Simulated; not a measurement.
**Ir: superlattices**

The question, for Ir: the formation energy and gap of short-period superlattices.

The COD entry's cell or inner coordinates are ideal or old and differ from later refinements, so a difference from it is no clean test against experiment.

Method: DFT PBE, scalar-relativistic, plane waves, PAW.

3 further runs of the same task are left out: 3 set aside as unsound or not needed.

## Step 1: The starting structure

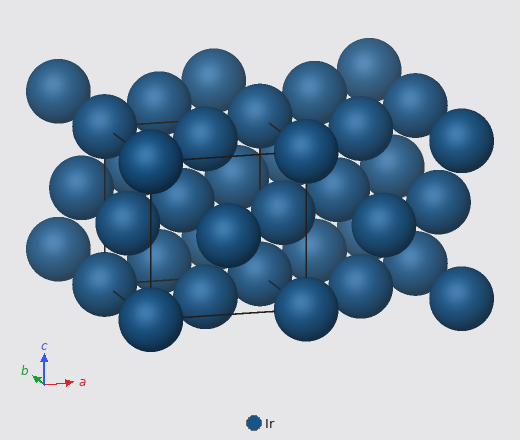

The starting structure, seen slightly off an axis (iridium blue). 2×2×1 cells are drawn. Atoms on the faces are drawn again on the opposite ones. The cell drawn here is the conventional one.

Structure file:

```
CELL_PARAMETERS angstrom
0.00000 1.93533 1.93533
1.93533 0.00000 1.93533
1.93533 1.93533 0.00000
ATOMIC_POSITIONS crystal
Ir 0.00000 0.00000 0.00000
```

It is the result of an earlier relaxation at this level (volume 14.50 Å³/atom; gap on the mesh: none (metal)).

## Step 2: The partner compound

Pt is put into the same structure and relaxed.

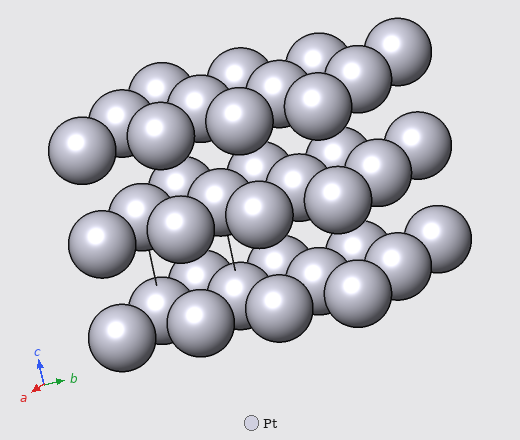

The cell before any run, seen slightly off an axis (platinum light grey). 2×3×2 cells are drawn; atoms on the faces stand again on the opposite ones.

## Step 3: Quick check of gap, pressure and forces (Pt)

input.yaml reads:

```yaml
crystal:
  lattice:
    - [0.0, 1.981097074, 1.981097074]
    - [1.981097074, 0.0, 1.981097074]
    - [1.981097074, 1.981097074, 0.0]
  atoms:
    - { symbol: Pt, position: [0.0, 0.0, 0.0] }
basis:
  ecutwfc: 420
kpoints:
  mp_grid: { grid: [8, 8, 8] }
hamiltonian:
  xc: pbe
scf:
  occupations: { method: gaussian, width: 0.1 }
output:
  forces: true
  stress: true
  eigenvalues: true
```

Command:

```console
dft run input.yaml --threads 2 --pin off --max-ram 5120MiB --backend cpu --events-out ev --progress --plain --runs-dir out
```

Standard output, cut to the lines that bear on the results:

```text
[...]
SCF converged after 6 iterations
Free energy (F): -12523.003189 eV
[...]
E sigma→0 (E₀):  -12522.998489 eV
Entropy (-TS):   -0.009400 eV (-9.400 meV/atom)
Fermi energy:    22.392817 eV
[...]
--- Forces (eV/Å), atoms counted from 1 ---
  atom   1  Pt    -0.00000000     0.00000000     0.00000000
[...]
--- Stress (GPa, compression-positive) ---
        0.875157       0.000000       0.000000
        0.000000       0.875157       0.000000
        0.000000       0.000000       0.875157
  P = ⅓ Tr σ = 0.8752 GPa (8.752 kbar)
--- Band table (eV; the first three rows and the last of 29) ---
  k-point 0: bands = ["-75.9926", "-29.9994", "-29.9994", "-29.9994", "12.5686", "18.8171", "18.8171", "18.8171", "20.8660", "20.8660", "37.1605", "41.9294", "41.9294"]
[...]
```

It took 0.37 s on 2 threads of Arm Neoverse V1, shared host; peak memory 0.25 GiB.

The probe gives pressure 0.9 GPa, largest force 0.00 eV/Å, gap on this mesh none (metal). The gap decides the next run's mesh: 18×18×18 points.

## Step 4: Relaxing cell and atoms (Pt)

input.yaml: that of step 3 with these lines changed.

```diff
@@ -10,3 +10,3 @@
 kpoints:
-  mp_grid: { grid: [8, 8, 8] }
+  mp_grid: { grid: [18, 18, 18] }
 hamiltonian:
@@ -19 +19,6 @@
   eigenvalues: true
+relax:
+  adjacent_minimum: "off"
+  f_tol: 0.005
+  max_steps: 80
+  cell: { stress_tol: 0.05 }
```

Command:

```console
dft run input.yaml --threads 2 --pin off --max-ram 5120MiB --backend cpu --events-out ev --progress --plain --runs-dir out
```

Standard output:

```text
Warning: RAYON_NUM_THREADS=2 ignored (pool sized by the plan → 2); use --threads N
Engine: dft, aarch64-unknown-linux-gnu
Pseudopotentials: kind: paw
Pseudopotential: Pt, paw, valence charge 18, recommended cutoff 420 eV (normal), Pt.paw
Functional definition: PBE
  parameter kappa = 0.804
  parameter beta = 0.06672455060314922
  exchange = pbe_x(kappa = kappa, mu = beta*pi^2/3)
  correlation = pbe_c(beta = beta)
Crystal: 1 atoms, lattice volume = 15.551 Å³
Basis set: ecut = 420 eV, 307 PW (Γ), exchange–correlation on 40×40×40 points (8 copies of the dense FFT grid, shifted against one another)
Bands: 13, of which v1, the nominal top of the filled ones, is band 9 counted from 1 (8 counted from 0)
Symmetry: 48 space group operations
Space group: Fm-3m (ITA 225), of the structure as read, at distance tolerance 2.5e-5 Å
k-points: 195 of 5832
Non-local potential: Pt, projectors of the file, l = 0: 3, l = 1: 2, l = 2: 2, l = 3: 1
PAW form: soft (Blöchl's): semilocal exchange-correlation on the pseudo side does not see the compensation charge
PAW one-centre angular grid: Pt, 590 points (default); XC on 64 Gauss nodes
Initial density: superposition of atomic densities (neutral atoms: chi_scale 0, normalization atom), corrected by the library's trained network
Initial wavefunctions: pseudopotential atomic-orbital guess
Functional: x = pbe(κ = 0.804, μ = 0.2195149727645171), c = pbe(β = 0.06672455060314922)
SCF iter   1: F=—  HF=-12523.015444 eV  |F-HF|=—  |Δ(HF+E_count)|=         —  Δρ=3.21e-3  dr2=2.57e-4  ethr=1.77e-3  ⟨swp⟩=5.0  Hψ=13846  notcnv=0
preconditioner: auto → none  [metal: Δε(μ)=0.003 eV  Ē_g=13.868 eV  σ=0.100 eV  W_gap=0.02  n_scr=8 (ndim 8)  ℏωp=29.8 eV  f_vac=0.000  D(μ)=2.23/eV (n_scr^D=26)  sad-step TF]
SCF iter   2: F=—  HF=-12523.015794 eV  |F-HF|=—  |Δ(HF+E_count)|=   3.49e-4  Δρ=1.79e-3  dr2=9.32e-5  ethr=1.43e-6  ⟨swp⟩=2.5  Hψ=5536  notcnv=0
SCF iter   3: F=—  HF=-12523.015970 eV  |F-HF|=—  |Δ(HF+E_count)|=   1.77e-4  Δρ=3.93e-4  dr2=2.41e-5  ethr=5.18e-7  ⟨swp⟩=2.0  Hψ=3533  notcnv=0
SCF iter   4: F=—  HF=-12523.015963 eV  |F-HF|=—  |Δ(HF+E_count)|=   7.13e-6  Δρ=1.17e-4  dr2=1.48e-6  ethr=1.34e-7  ⟨swp⟩=2.6  Hψ=3618  notcnv=0
iter 5 did not close the SCF: its close was put off for the readings that it lacked (scf_convergence_deferred on its scf_iter line)
SCF iter   5: F=-12523.015963 eV  HF=-12523.015963 eV  |F-HF|=1.37e-8  |Δ(HF+E_count)|=   2.51e-8  Δρ=2.22e-5  dr2=4.51e-8  ethr=8.21e-9  ⟨swp⟩=2.4  Hψ=3502  notcnv=0
SCF iter   6: F=-12523.015963 eV  HF=-12523.015963 eV  |F-HF|=1.67e-9  |Δ(HF+E_count)|=   3.12e-9  Δρ=4.48e-6  dr2=2.82e-9  ethr=2.51e-10  ⟨swp⟩=2.0  Hψ=8541  notcnv=0
SCF 1 converged in 6 iterations: F = -12523.015963 eV  dr2 = 2.82e-9
relax step   1: F+E_penalty+E_count = -12523.01596313 eV  Δ(F+E_penalty+E_count) = +0.000e0 eV  max|allowed force component| = 0.000e0 eV/Å  Δτ_max = 0.0000 Å  P = +1.504 GPa  Ω = 15.551 Å³  (6 SCF iters, dr2 threshold 1.00e-7 eV, accepted)
Crystal: 1 atoms, lattice volume = 15.815 Å³
Basis set: ecut = 420 eV, 331 PW (Γ), exchange–correlation on 40×40×40 points (8 copies of the dense FFT grid, shifted against one another)
Initial density: handed on by an earlier stage of this run
Initial wavefunctions: those handed on with the density
iter 1 solved again at ethr=8.44e-7 eV; its pass at ethr=3.10e-3 eV (dr2=1.52e-4 eV) is discarded
SCF iter   1: F=—  HF=-12523.014907 eV  |F-HF|=—  |Δ(HF+E_count)|=         —  Δρ=1.23e-3  dr2=1.76e-4  ethr=8.44e-7  ⟨swp⟩=1.1  Hψ=16805  notcnv=0
preconditioner: auto → none  [metal: Δε(μ)=0.009 eV  Ē_g=13.706 eV  σ=0.100 eV  W_gap=0.05  n_scr=8 (ndim 8)  ℏωp=29.5 eV  f_vac=0.000  D(μ)=2.28/eV (n_scr^D=26)]
SCF iter   2: F=—  HF=-12523.014876 eV  |F-HF|=—  |Δ(HF+E_count)|=   3.02e-5  Δρ=5.75e-4  dr2=1.83e-5  ethr=8.44e-7  ⟨swp⟩=2.0  Hψ=3477  notcnv=0
SCF iter   3: F=—  HF=-12523.014873 eV  |F-HF|=—  |Δ(HF+E_count)|=   3.78e-6  Δρ=2.31e-4  dr2=3.29e-6  ethr=1.02e-7  ⟨swp⟩=2.4  Hψ=4391  notcnv=0
SCF iter   4: F=-12523.014873 eV  HF=-12523.014873 eV  |F-HF|=7.29e-9  |Δ(HF+E_count)|=   5.01e-7  Δρ=1.63e-5  dr2=9.95e-9  ethr=5.56e-10  ⟨swp⟩=3.0  Hψ=9418  notcnv=0
SCF 2 converged in 4 iterations: F = -12523.014873 eV  dr2 = 9.95e-9
relax step   2: F+E_penalty+E_count = -12523.01487304 eV  Δ(F+E_penalty+E_count) = +1.090e-3 eV  max|allowed force component| = 0.000e0 eV/Å  Δτ_max = 0.0000 Å  P = -2.609 GPa  Ω = 15.815 Å³  energy of the carried Pulay correction = -1.185e-4 eV  (4 SCF iters, dr2 threshold 1.00e-7 eV, rejected (line search))
Crystal: 1 atoms, lattice volume = 15.646 Å³
iter 1 solved again at ethr=3.53e-7 eV; its pass at ethr=3.10e-3 eV (dr2=6.36e-5 eV) is discarded
SCF iter   1: F=—  HF=-12523.016367 eV  |F-HF|=—  |Δ(HF+E_count)|=         —  Δρ=7.86e-4  dr2=7.21e-5  ethr=3.53e-7  ⟨swp⟩=2.0  Hψ=16793  notcnv=0
preconditioner: auto → none  [metal: Δε(μ)=0.003 eV  Ē_g=13.801 eV  σ=0.100 eV  W_gap=0.02  n_scr=8 (ndim 8)  ℏωp=29.7 eV  f_vac=0.000  D(μ)=2.25/eV (n_scr^D=26)]
SCF iter   2: F=—  HF=-12523.016355 eV  |F-HF|=—  |Δ(HF+E_count)|=   1.26e-5  Δρ=3.67e-4  dr2=7.44e-6  ethr=3.53e-7  ⟨swp⟩=2.0  Hψ=3494  notcnv=0
SCF iter   3: F=—  HF=-12523.016353 eV  |F-HF|=—  |Δ(HF+E_count)|=   1.72e-6  Δρ=1.49e-4  dr2=1.32e-6  ethr=4.13e-8  ⟨swp⟩=2.5  Hψ=4433  notcnv=0
SCF iter   4: F=—  HF=-12523.016355 eV  |F-HF|=—  |Δ(HF+E_count)|=   1.72e-6  Δρ=9.44e-6  dr2=3.50e-9  ethr=7.36e-9  ⟨swp⟩=1.1  Hψ=2606  notcnv=0
SCF iter   5: F=—  HF=-12523.016355 eV  |F-HF|=—  |Δ(HF+E_count)|=   5.17e-9  Δρ=1.49e-6  dr2=1.05e-10  ethr=1.94e-11  ⟨swp⟩=2.1  Hψ=4261  notcnv=0
SCF iter   6: F=-12523.016355 eV  HF=-12523.016355 eV  |F-HF|=1.82e-12  |Δ(HF+E_count)|=  3.09e-11  Δρ=1.96e-7  dr2=1.95e-12  ethr=1.00e-12  ⟨swp⟩=5.0  Hψ=9706  notcnv=0
SCF 3 converged in 6 iterations: F = -12523.016355 eV  dr2 = 1.95e-12
relax step   3: F+E_penalty+E_count = -12523.01635454 eV  Δ(F+E_penalty+E_count) = -3.914e-4 eV  max|allowed force component| = 0.000e0 eV/Å  Δτ_max = 0.0000 Å  P = -0.036 GPa  Ω = 15.646 Å³  energy of the carried Pulay correction = -4.310e-5 eV  (6 SCF iters, accepted)
Initial wavefunctions: pseudopotential atomic-orbital guess (no wavefunctions were taken with the density)
iter 1 solved again at ethr=3.20e-8 eV; its pass at ethr=3.10e-3 eV (dr2=5.76e-6 eV) is discarded
SCF iter   1: F=—  HF=-12523.016394 eV  |F-HF|=—  |Δ(HF+E_count)|=         —  Δρ=8.07e-5  dr2=2.83e-8  ethr=3.20e-8  ⟨swp⟩=2.9  Hψ=20113  notcnv=0
preconditioner: auto → none  [metal: Δε(μ)=0.003 eV  Ē_g=13.803 eV  σ=0.100 eV  W_gap=0.02  n_scr=8 (ndim 8)  ℏωp=29.7 eV  f_vac=0.000  D(μ)=2.25/eV (n_scr^D=26)]
SCF iter   2: F=—  HF=-12523.016397 eV  |F-HF|=—  |Δ(HF+E_count)|=   3.35e-6  Δρ=4.02e-5  dr2=6.51e-9  ethr=1.57e-10  ⟨swp⟩=1.7  Hψ=3223  notcnv=0
SCF iter   3: F=—  HF=-12523.016398 eV  |F-HF|=—  |Δ(HF+E_count)|=   6.14e-7  Δρ=2.66e-6  dr2=5.03e-10  ethr=3.62e-11  ⟨swp⟩=1.0  Hψ=2535  notcnv=0
SCF iter   4: F=-12523.016398 eV  HF=-12523.016398 eV  |F-HF|=1.24e-10  |Δ(HF+E_count)|=   1.32e-9  Δρ=6.48e-7  dr2=6.86e-12  ethr=1.00e-12  ⟨swp⟩=4.0  Hψ=11717  notcnv=0
SCF 4 converged in 4 iterations: F = -12523.016398 eV  dr2 = 6.86e-12
relax step   4: F+E_penalty+E_count = -12523.01639762 eV  Δ(F+E_penalty+E_count) = -4.308e-5 eV  max|allowed force component| = 0.000e0 eV/Å  Δτ_max = 0.0000 Å  P = -0.039 GPa  Ω = 15.646 Å³  stress off target by 3.89e-2 GPa  SCF on the basis re-selected at this cell (its energy is not comparable with the rows above)  (4 SCF iters)
basis re-selected at this cell: Δ(F+E_penalty+E_count) = -4.308e-5 eV, ΔP = -0.003 GPa vs the last step (what re-selecting the basis moved, of the pressure what is left beyond the Pulay correction that the steps carried, after the strain that the cell walked since its last selection, with what the two solves' SCF thresholds leave and, on support functions, any second-order correction that the steps lacked; it is no measure of the basis error at this ecutwfc). This SCF's stress stands 3.89e-2 GPa from its target on what of the cell is left free (relax.cell.stress_tol is 5.00e-2 GPa) and its largest allowed force component is 0.00e0 eV/Å (relax.f_tol is 5.00e-3 eV/Å): within both
SCF converged after 4 iterations
Free energy (F): -12523.016398 eV
Harris-Foulkes:  -12523.016398 eV  (|F-HF|=1.24e-10)
Internal energy: -12523.005152 eV  (E = F + TS)
E sigma→0 (E₀):  -12523.010775 eV
Entropy (-TS):   -0.011246 eV (-11.246 meV/atom)
Fermi energy:    22.282785 eV
--- Per-component energies (eV) ---
  E_band       = -145.425243
  E_kinetic    = 636.991594
  E_local      = -1509.606339  (includes V_loc(G=0)·N_el)
  E_nonlocal   = 199.798476
  E_hartree    = 559.131565
  E_xc         = -261.596810
  E_vxc        = -302.596144  (∫ρ·V_xc dr)
  E_paw        = -9453.889143  (= ΣΔE_a)
  E_vpaw       = -288.276092  (= ΣTr[D̂ρ^β])
  E_aug_tail   = 0.000204  (compensation charges beyond the density's cutoff)
  E_ewald      = -2693.834698
  E_smearing   = -0.011246  (= −TS)
  E_closure    = 0.000000  (closes the sum)
  Σ components = -12523.016398   (vs F -12523.016398, Δ=0.00e0)
--- Forces (eV/Å), atoms counted from 1 ---
  atom   1  Pt    -0.00000000     0.00000000     0.00000000
  max |Σ_I F_I| component: 1.07e-31 eV/Å
--- Stress (GPa, compression-positive) ---
       -0.038885      -0.000000      -0.000000
       -0.000000      -0.038885      -0.000000
       -0.000000      -0.000000      -0.038885
  P = ⅓ Tr σ = -0.0389 GPa (-0.389 kbar)
--- Band table (eV; the first three rows and the last of 195) ---
  k-point 0: bands = ["-76.0947", "-30.1108", "-30.1108", "-30.1108", "12.4547", "18.6996", "18.6996", "18.6996", "20.7332", "20.7332", "36.9897", "41.7272", "41.7272"]
  k-point 1: bands = ["-76.0938", "-30.1235", "-30.1126", "-30.1126", "12.5753", "18.6474", "18.7471", "18.7471", "20.7072", "20.7072", "37.1706", "41.0631", "41.9047"]
  k-point 2: bands = ["-76.0914", "-30.1600", "-30.1179", "-30.1179", "12.9263", "18.5130", "18.8713", "18.8713", "20.6520", "20.6520", "37.6592", "39.6694", "42.4197"]
  k-point 194: bands = ["-76.0578", "-30.4056", "-30.3648", "-30.2698", "16.8723", "17.5736", "18.4234", "20.4761", "22.7414", "29.1842", "29.6741", "31.0338", "34.0088"]
--- Relaxed structure (3 steps of the walk, 2 accepted, 1 SCFs on fresh bases) ---
  F+E_penalty+E_count = -12523.01639762 eV   max|allowed force component| = 0.000e0 eV/Å   (the final SCF, on the basis selected at the relaxed cell)
  cell:  # Å, volume = 15.6461 Å³
    - [4.0762976263164716e-34, 1.985144621986156, 1.985144621986156]
    - [1.985144621986156, -2.5476860164477955e-34, 1.985144621986156]
    - [1.985144621986156, 1.985144621986156, 5.095372032895584e-35]
  atoms:
    - { symbol: Pt, position: [0.0, 0.0, 0.0] }
```

Wall time 5.4 s (2 threads of Arm Neoverse V1, shared host); peak memory 0.31 GiB.

Step by step:

```tsv
step	energy from step 1 (eV/cell)	largest force component (eV/Å)	pressure (GPa)	volume (Å³)
1	0.0000	0.0000	1.50	15.55
2x	0.0011	0.0000	-2.61	15.81
3	-0.0004	0.0000	-0.04	15.65
4	-0.0004	0.0000	-0.04	15.65
```

Step 1 is the start. Step 4 repeats the geometry before on a plane-wave basis chosen anew for that cell, so the energy can jump there without any move; the table keeps such jumps. 1 step was tried and not accepted (marked x).

| input's cell | before | after | change |
| --- | --- | --- | --- |
| a (Å) | 2.802 | 2.807 | +0.2 % |
| b (Å) | 2.802 | 2.807 | +0.2 % |
| c (Å) | 2.802 | 2.807 | +0.2 % |
| volume (Å³/atom) | 15.55 | 15.65 | +0.6 % |

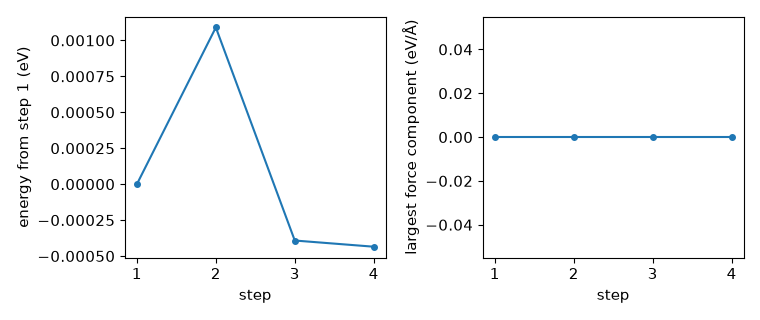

Energy and largest force along the relaxation.

## Step 5: Changed: mp_grid.shift [0.5, 0.5, 0.5], accuracy high, ecutwfc left out

input.yaml reads:

```yaml
crystal:
  lattice:
    - [0.0, 1.985144622, 1.985144622]
    - [1.985144622, 0.0, 1.985144622]
    - [1.985144622, 1.985144622, 0.0]
  atoms:
    - { symbol: Pt, position: [0.0, 0.0, 0.0] }
kpoints:
  mp_grid: { grid: [18, 18, 18], shift: [0.5, 0.5, 0.5] }
hamiltonian:
  xc: pbe
scf:
  occupations: { method: gaussian, width: 0.1 }
output:
  forces: true
  eigenvalues: true
  stress: true
accuracy: high
```

Command:

```console
dft run input.yaml --threads 2 --pin off --max-ram 5120MiB --backend cpu --events-out ev --progress --plain --runs-dir out
```

Standard output, cut to the lines that bear on the results:

```text
Warning: crystal.symmetry: narrowed to the stabiliser of the k-point mesh — unitary ops 48 → 12; excluded 36 operations that carry a point of the 18×18×18 mesh (shift [0.5, 0.5, 0.5]) off the mesh (the run samples exactly the mesh kpoints.mp_grid names, as under crystal.symmetry.detect: [...]
Warning: RAYON_NUM_THREADS=2 ignored (pool sized by the plan → 2); use --threads N
[...]
[... 3 set-up lines as earlier in the session ...]
[...]
Crystal: 1 atoms, lattice volume = 15.646 Å³
[...]
Free energy (F): -12523.019445 eV
[...]
E sigma→0 (E₀):  -12523.014403 eV
Entropy (-TS):   -0.010085 eV (-10.085 meV/atom)
Fermi energy:    22.274880 eV
[...]
--- Forces (eV/Å), atoms counted from 1 ---
  atom   1  Pt     0.00000000     0.00000000     0.00000000
[...]
--- Stress (GPa, compression-positive) ---
       -0.069923       0.049302       0.049302
        0.049302      -0.069923       0.049302
        0.049302       0.049302      -0.069923
  P = ⅓ Tr σ = -0.0699 GPa (-0.699 kbar)
--- Band table (eV; the first three rows and the last of 570) ---
  k-point 0: bands = ["-76.0930", "-30.1118", "-30.1118", "-30.1087", "12.4851", "18.6884", "18.7115", "18.7115", "20.7276", "20.7276", "37.0354", "41.5418", "41.7734"]
[...]
```

Wall time 3.9 s (2 threads of Arm Neoverse V1, shared host); peak memory 0.38 GiB.

```tsv
run	ending	energy change	pressure (GPa)	gap (eV)	force (eV/Å)	cycles	time
step 4	converged	0	0.0	0.00	0.00	-	5.4 s
variant	converged	-3.0 meV/atom	-0.1	0.00	0.00	8	3.9 s
```

Changing the k-point mesh and accuracy level moves the energy by -3.0 meV/atom.

## Step 6: The 1/1 superlattice along [001]

m/n counts planes of the exchanged element. Cell and atoms relax; the formation energy counts from both relaxed end members (-11935.3107 eV an atom, and -12523.0108 eV an atom for Pt).

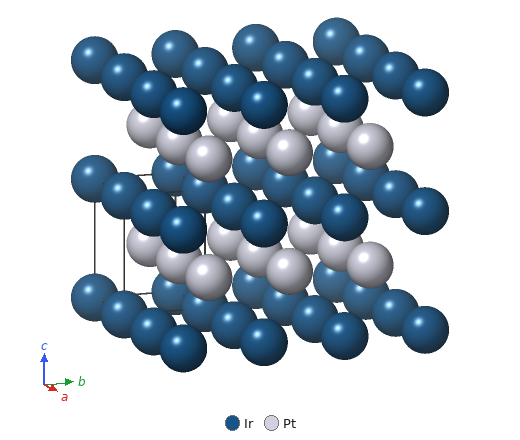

The cell before any run, seen slightly off an axis (iridium blue, platinum light grey). 3×3×2 cells are drawn; atoms on the faces stand again on the opposite ones.

## Step 7: Relaxation

input.yaml reads:

```yaml
crystal:
  lattice:
    - [2.7721945361, 0.0, 0.0]
    - [0.0, 2.7721945361, 0.0]
    - [0.0, 0.0, 3.9204751105]
  atoms:
    - { symbol: Ir, position: [0.0, 0.0, 0.0] }
    - { symbol: Pt, position: [0.5, 0.5, 0.5] }
basis:
  ecutwfc: 420
kpoints:
  mp_grid: { grid: [12, 12, 10] }
hamiltonian:
  xc: pbe
scf:
  occupations: { method: gaussian, width: 0.1 }
output:
  forces: true
  stress: true
  eigenvalues: true
  populations: true
relax:
  adjacent_minimum: "off"
  f_tol: 0.01
  max_steps: 45
  cell: { stress_tol: 0.05 }
```

Command:

```console
dft run input.yaml --threads 2 --pin off --max-ram 5120MiB --backend cpu --events-out ev --progress --plain --runs-dir out
```

Standard output, cut to the lines that bear on the results:

```text
Warning: RAYON_NUM_THREADS=2 ignored (pool sized by the plan → 2); use --threads N
[...]
[... 1 set-up line as earlier in the session ...]
Pseudopotential: Ir, paw, valence charge 17, recommended cutoff 420 eV (normal), Ir.paw
[... 2 set-up lines as earlier in the session ...]
[...]
Crystal: 2 atoms, lattice volume = 30.129 Å³
[...]
  cell:  # Å, volume = 30.1118 Å³
    - [2.775320031466131, 1.5120562570877277e-33, -6.777443648790383e-33]
    - [1.5120562570877277e-33, 2.775320031466131, 1.3726468149448875e-33]
    - [-9.94873067799925e-33, 1.941215742048634e-33, 3.909404796936554]
  atoms:
    - { symbol: Ir, position: [1.0927259622734361e-35, 6.982082147766551e-35, 1.2377175070435646e-35] }
    - { symbol: Pt, position: [0.5, 0.5, 0.5] }
--- Löwdin populations: 2 sites ---
  site symbol       q [e]
     0     Ir     16.8287
     1     Pt     17.8180
  spilling = 0.010095 (of n_electrons = 35.000000)
```

Wall time 14 s (2 threads of Arm Neoverse V1, shared host); peak memory 0.4 GiB.

Relaxation path:

```tsv
step	energy from step 1 (eV/cell)	largest force component (eV/Å)	pressure (GPa)	volume (Å³)
1	0.0000	0.0000	-0.16	30.13
2	-0.0002	0.0000	0.33	30.08
3	-0.0002	0.0000	-0.17	30.13
4	-0.0002	0.0000	0.01	30.11
5	-0.0002	0.0000	0.01	30.11
```

Step 1 is the start. Step 5 repeats the geometry before on a plane-wave basis chosen anew for that cell, so the energy can jump there without any move; the table keeps such jumps.

| input's cell | before | after | change |
| --- | --- | --- | --- |
| a (Å) | 2.772 | 2.775 | +0.1 % |
| b (Å) | 2.772 | 2.775 | +0.1 % |
| c (Å) | 3.920 | 3.909 | -0.3 % |
| volume (Å³/atom) | 15.06 | 15.06 | -0.1 % |

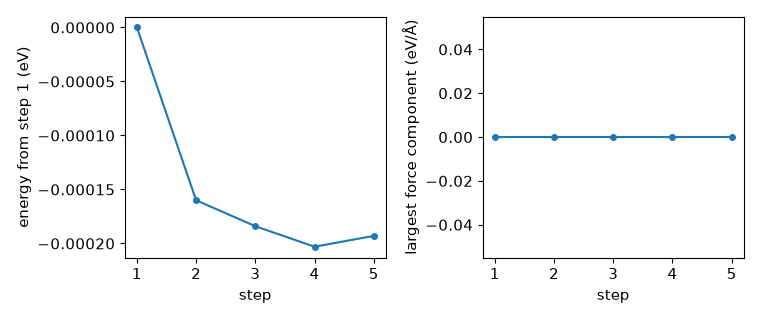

How energy and force went from step to step.

Per atom:

```tsv
atom	Löwdin electrons
Ir1	16.83
Pt2	17.82
```

The Löwdin counts miss 0.35 of the 35 electrons, which the atomic orbitals do not span, so they are no charges.

Read-outs of the relaxation:

| Item | Value |
| --- | --- |
| formation energy (meV/atom) | 108.1 |
| volume (Å³/atom) | 15.06 |
| gap on the mesh (eV) | 0 |

## Step 8: Next: the 4/2 superlattice along [001]

m/n counts planes of the exchanged element. Cell and atoms relax; the formation energy counts from both relaxed end members (-11935.3107 eV an atom, and -12523.0108 eV an atom for Pt).

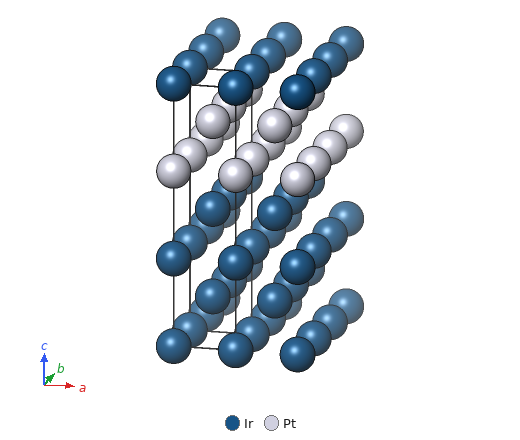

The cell before any run, seen slightly off an axis (iridium blue, platinum light grey). 2×3×1 cells are drawn; atoms on the faces stand again on the opposite ones.

[end of part 1 of 4]
